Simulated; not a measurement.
Run report: TiAl2, single-point calculation

- system: TiAl2 (Cmmm, 6 atoms in the cell)
- method: DFT, PBEsol, plane waves, PAW, no spin polarisation

The structure derives from an entry of the Crystallography Open Database.

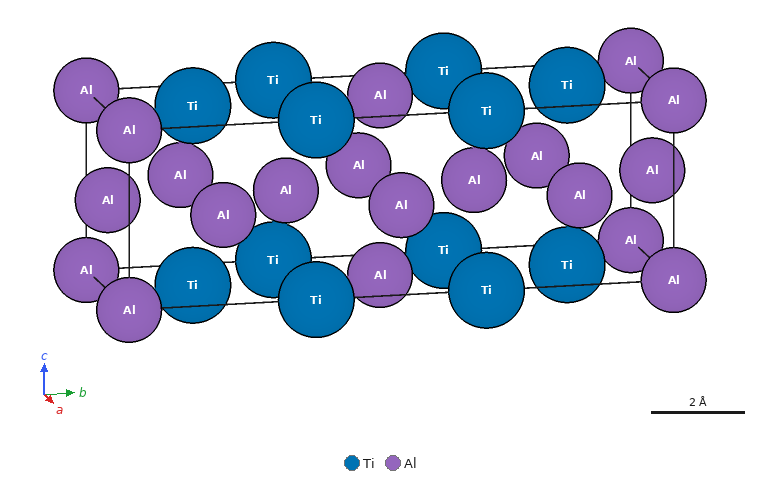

The structure (spheres-only view of the cell 2 times as large as that of the calculation, set on its symmetry axes, seen slightly off an axis).

Results in brief

```json
{"quantity": "outcome", "value": "converged"}
{"quantity": "space group (tolerance 0.01 Å)", "value": "Cmmm (65)"}
{"quantity": "electrons treated", "value": "36"}
{"quantity": "free energy", "value": "−7048.6965 eV"}
{"quantity": "Fermi energy", "value": "10.483 eV"}
{"quantity": "gap on the k-point mesh", "value": "none (metallic)"}
{"quantity": "pressure", "value": "0.00 GPa"}
{"quantity": "largest force (length of the vector)", "value": "0.001 eV/Å"}
{"quantity": "hardware", "value": "2 threads of Intel Xeon @ 2.50GHz (Skylake/Cascade Lake), 32 GiB of memory available, shared host"}
{"quantity": "wall time", "value": "10 s (CPU time 20 s)"}
{"quantity": "peak memory", "value": "0.65 GiB"}
```

Remarks

Settings chosen away from the usual ones: basis.xc_grid set to 3; scf.n_extra_bands set to 4; kpoints.mp_grid.shift set to [0.5, 0.5, 0.5]. Results for this metal are sensitive to the k-point mesh.

Input
```yaml
crystal:
  lattice:
    - [1.9536102868, -6.0311427502, 0.0]
    - [1.9536102868, 6.0311427502, 0.0]
    - [0.0, 0.0, 3.9677899583]
  atoms:
    - { symbol: Ti, position: [0.6562954964, 0.3437045036, 0.0] }
    - { symbol: Ti, position: [0.3437045036, 0.6562954964, 0.0] }
    - { symbol: Al, position: [0.0, 0.0, 0.0] }
    - { symbol: Al, position: [0.8271406467, 0.1728593533, 0.5] }
    - { symbol: Al, position: [0.1728593533, 0.8271406467, 0.5] }
    - { symbol: Al, position: [0.5, 0.5, 0.5] }
basis:
  ecutwfc: 420
  xc_grid: 3
kpoints:
  mp_grid: { grid: [10, 10, 10], shift: [0.5, 0.5, 0.5] }
hamiltonian:
  xc: pbesol
scf:
  occupations: { method: fermi_dirac, width: 0.15 }
  n_extra_bands: 4
output:
  forces: true
  eigenvalues: true
  stress: true
```

Run as:
```bash
dft run input.yaml --threads 2 --pin off --max-ram 7168MiB --backend cpu --events-out ev --progress --plain --runs-dir out
```

What the program printed
```
scf.n_extra_bands = 4 over 18 filled bands (N_el = 36.0): the run solves 22 bands
Engine: dft, x86_64-unknown-linux-gnu
Pseudopotentials: kind: paw
Pseudopotential: Ti, paw, valence charge 12, recommended cutoff 420 eV (normal), Ti.paw
Pseudopotential: Al, paw, valence charge 3, recommended cutoff 420 eV (normal), Al.paw
Functional definition: PBEsol
  exchange = pbesol_x
  correlation = pbesol_c
Crystal: 6 atoms, lattice volume = 93.501 Å³
Basis set: ecut = 420 eV, 1835 PW (Γ), exchange–correlation on 135×135×81 points (27 copies of the dense FFT grid, shifted against one another)
Bands: 22, of which v1, the nominal top of the filled ones, is band 18 counted from 1 (17 counted from 0)
Symmetry: 8 space group operations
Space group: Cmmm (ITA 65), of the structure as read, at distance tolerance 4.5e-5 Å
k-points: 150 of 1000
Non-local potential: Ti, projectors of the file, l = 0: 3, l = 1: 2, l = 2: 3, l = 3: 1
Non-local potential: Al, projectors of the file, l = 0: 2, l = 1: 2, l = 2: 1
PAW form: soft (Blöchl's): semilocal exchange-correlation on the pseudo side does not see the compensation charge
PAW frozen core: Ti, regenerated for the run's functional, and the local potential with it (the file was generated under x = pbe(κ = 0.804, μ = 0.2195149727645171), c = pbe(β = 0.06672455060314922))
PAW frozen core: Al, regenerated for the run's functional, and the local potential with it (the file was generated under x = pbe(κ = 0.804, μ = 0.2195149727645171), c = pbe(β = 0.06672455060314922))
PAW one-centre angular grid: Ti, 590 points (default); XC on 64 Gauss nodes
PAW one-centre angular grid: Al, 110 points (default); XC on 64 Gauss nodes
Initial density: superposition of atomic densities (neutral atoms: chi_scale 0, normalization atom), corrected by the library's trained network
Initial wavefunctions: pseudopotential atomic-orbital guess
Functional: x = pbesol(κ = 0.804, μ = 0.12345679012345678), c = pbesol(β = 0.046)
SCF iter   1: F=—  HF=-7048.699692 eV  |F-HF|=—  |Δ(HF+E_count)|=         —  Δρ=3.53e-3  dr2=1.03e-2  ethr=1.77e-3  ⟨swp⟩=6.0  Hψ=16369  notcnv=0
preconditioner: auto → Kerker (q_TF=auto, 2.327 Å⁻¹)  [metal: Δε(μ)=0.001 eV  Ē_g=4.489 eV  σ=0.150 eV  W_gap=0.00  n_scr=26 (ndim 8)  ℏωp=17.2 eV  f_vac=0.000  D(μ)=2.84/eV (n_scr^D=26)]
SCF iter   2: F=—  HF=-7048.697352 eV  |F-HF|=—  |Δ(HF+E_count)|=   2.34e-3  Δρ=1.78e-3  dr2=4.02e-3  ethr=2.86e-5  ⟨swp⟩=1.9  Hψ=6536  notcnv=0
SCF iter   3: F=—  HF=-7048.696512 eV  |F-HF|=—  |Δ(HF+E_count)|=   8.40e-4  Δρ=4.83e-4  dr2=2.01e-4  ethr=1.12e-5  ⟨swp⟩=2.1  Hψ=4517  notcnv=0
SCF iter   4: F=—  HF=-7048.696458 eV  |F-HF|=—  |Δ(HF+E_count)|=   5.40e-5  Δρ=8.43e-5  dr2=9.53e-6  ethr=5.58e-7  ⟨swp⟩=2.5  Hψ=5984  notcnv=0
SCF iter   5: F=—  HF=-7048.696456 eV  |F-HF|=—  |Δ(HF+E_count)|=   2.05e-6  Δρ=2.25e-5  dr2=4.83e-7  ethr=2.65e-8  ⟨swp⟩=2.0  Hψ=4933  notcnv=0
SCF iter   6: F=-7048.696456 eV  HF=-7048.696456 eV  |F-HF|=1.44e-8  |Δ(HF+E_count)|=   8.15e-8  Δρ=5.18e-6  dr2=2.32e-8  ethr=2.78e-10  ⟨swp⟩=5.4  Hψ=13201  notcnv=0
SCF 1 converged in 6 iterations: F = -7048.696456 eV  dr2 = 2.32e-8
  greatest PAW one-centre occupation: 0.999 electrons in one spin orbital (limit 2), on the Ti atom at site 1 (counted from 0), in its partial waves of l = 0
SCF converged after 6 iterations
Free energy (F): -7048.696456 eV
Harris-Foulkes:  -7048.696456 eV  (|F-HF|=1.44e-8)
Internal energy: -7048.479561 eV  (E = F + TS)
E sigma→0 (E₀):  -7048.588008 eV
Entropy (-TS):   -0.216895 eV (-36.149 meV/atom)
Fermi energy:    10.483037 eV
--- Per-component energies (eV) ---
  E_band       = -311.371977
  E_kinetic    = 642.588514
  E_local      = -2324.794410  (includes V_loc(G=0)·N_el)
  E_nonlocal   = 62.666353
  E_hartree    = 1014.694715
  E_xc         = -353.846477
  E_vxc        = -363.311118  (∫ρ·V_xc dr)
  E_paw        = -3865.936613  (= ΣΔE_a)
  E_vpaw       = -357.905785  (= ΣTr[D̂ρ^β])
  E_aug_tail   = 0.000223  (compensation charges beyond the density's cutoff)
  E_ewald      = -2224.207189
  E_core_change = 0.355325  (= ΣΔE_core)
  E_smearing   = -0.216895  (= −TS)
  E_closure    = 0.000000  (closes the sum)
  Σ components = -7048.696456   (vs F -7048.696456, Δ=0.00e0)
--- Forces (eV/Å), atoms counted from 1 ---
  atom   1  Ti     0.00000000     0.00015543     0.00000000
  atom   2  Ti     0.00000000    -0.00015543     0.00000000
  atom   3  Al     0.00000000     0.00000000     0.00000000
  atom   4  Al     0.00000000    -0.00098867     0.00000000
  atom   5  Al     0.00000000     0.00098867     0.00000000
  atom   6  Al     0.00000000     0.00000000     0.00000000
  max |Σ_I F_I| component: 7.89e-31 eV/Å
--- Stress (GPa, compression-positive) ---
        0.008683       0.000000       0.000000
        0.000000       0.000040       0.000000
        0.000000       0.000000      -0.002846
  P = ⅓ Tr σ = 0.0020 GPa (0.020 kbar)
--- Band table (eV; the first three rows and the last of 150) ---
  k-point 0: bands = ["-45.9423", "-45.9129", "-22.4060", "-22.3801", "-22.3732", "-22.3603", "-22.2557", "-22.2124", "0.4703", "4.4726", "4.5827", "7.6814", "8.2394", "8.3530", "8.9985", "9.6826", "9.8889", "10.4032", "10.5416", "11.1634", "11.3464", "11.6205"]
  k-point 1: bands = ["-45.9422", "-45.9127", "-22.4098", "-22.3796", "-22.3763", "-22.3600", "-22.2554", "-22.2122", "0.6626", "4.5610", "4.7588", "6.8600", "8.0361", "8.3959", "8.9915", "9.4472", "10.0472", "10.3242", "10.7485", "11.1186", "11.4311", "11.6079"]
  k-point 2: bands = ["-45.9419", "-45.9125", "-22.4161", "-22.3814", "-22.3788", "-22.3595", "-22.2551", "-22.2119", "1.0394", "4.6811", "5.0993", "5.7383", "8.2618", "8.3494", "8.6204", "8.9094", "10.3459", "10.3637", "10.7834", "11.0319", "11.3916", "11.7868"]
  k-point 149: bands = ["-45.9416", "-45.9123", "-22.4252", "-22.3911", "-22.3603", "-22.3565", "-22.2534", "-22.2287", "2.6289", "3.4259", "3.8861", "5.7011", "8.2192", "8.3382", "8.4818", "9.5981", "10.5167", "11.2326", "11.3632", "11.7814", "11.8072", "12.1159"]
```

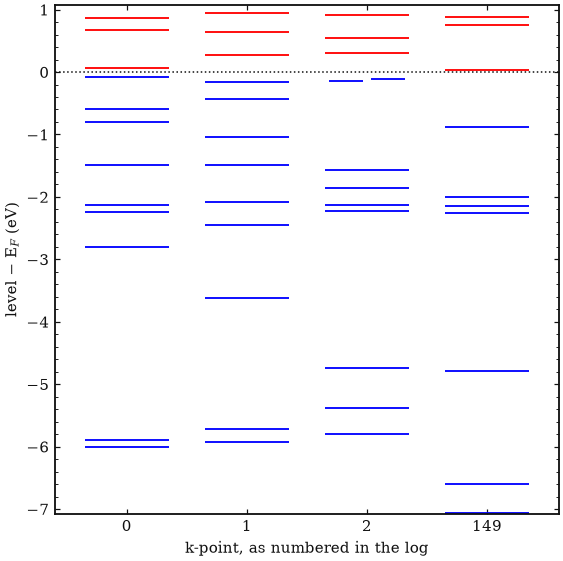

Kohn–Sham levels near the Fermi level (dotted) at the few k-points that the log prints; levels within 0.02 eV of each other stand side by side. The system is metallic on the full mesh.
